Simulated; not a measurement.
# KF: projected density of states

Carobbiite (KF) in the cubic space group Fm3̄m, with a = 5.344 Å. Calculated with the HSE06 functional (a plane-wave cutoff of 420 eV and 8 × 8 × 8 k-points). The curves are smoothed (Gaussian, σ = 0.1 eV). Zero is the top of the valence band. Much of the empty weight without a curve is what the projection leaves unassigned; part of that should be K 3d, which it lacks.

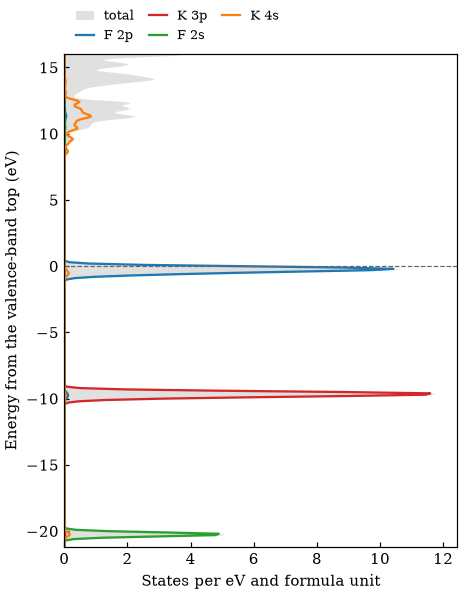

## Questions

1. Where in the plot is the highest peak of filled states, and what makes it?
2. What are the lowest empty states made of?
3. Which shell makes up most of the top of the valence band?
4. Which shell gives the states between −20.6 and −19.9 eV, and how many electrons per formula unit do they hold?

## Answers

1. Near −9.6 eV; K 3p alone.
2. Mainly K 4s (84 %), counted over 1.5 eV from the edge.
3. Nearly all F 2p (97 %), counted over the uppermost 1 eV.
4. Almost purely F 2s (96 %); 2 electrons.

Measured cost: 11 s on 2 threads of Arm Neoverse V2, shared host (SCF and DOS, HSE06, KF, 2 atoms, k-mesh 8×8×8, cutoff 420 eV).
